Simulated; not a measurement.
# Relaxation around Al on the Zn site in Al₂ZnS₄

Al on the Zn site in Al₂ZnS₄, a crystal with space group Fd3̄m: neutral, in a supercell of 56 atoms whose total spin moment was set to 1 μB. The atoms were relaxed with PBEsol.

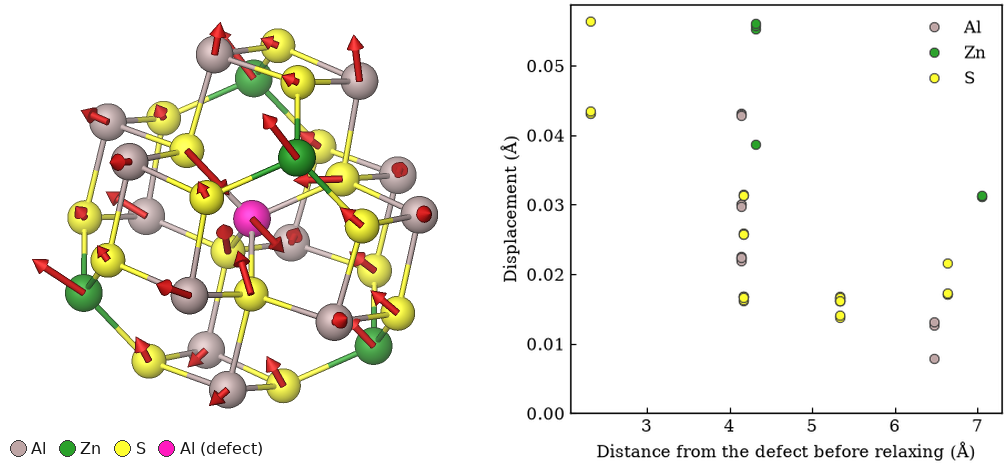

Left: the surroundings of the defect before relaxing, with arrows 27 times as long as the displacements. Right: how far each other atom moves.

The nearest neighbours of the Al atom are four S. Their distance from it shrinks from 2.32 to 2.27 Å on average. The largest displacement of another atom is 0.06 Å; beyond 5.0 Å, half the shortest distance between a defect and its periodic image, no atom moves by more than 0.04 Å.

Run time: 2.7 min on 4 threads of Arm Neoverse N1, shared host (relaxation of atoms, PBEsol, spin-polarised, Al17Zn7S32, 56 atoms, k-mesh 1×1×1, cutoff 420 eV).
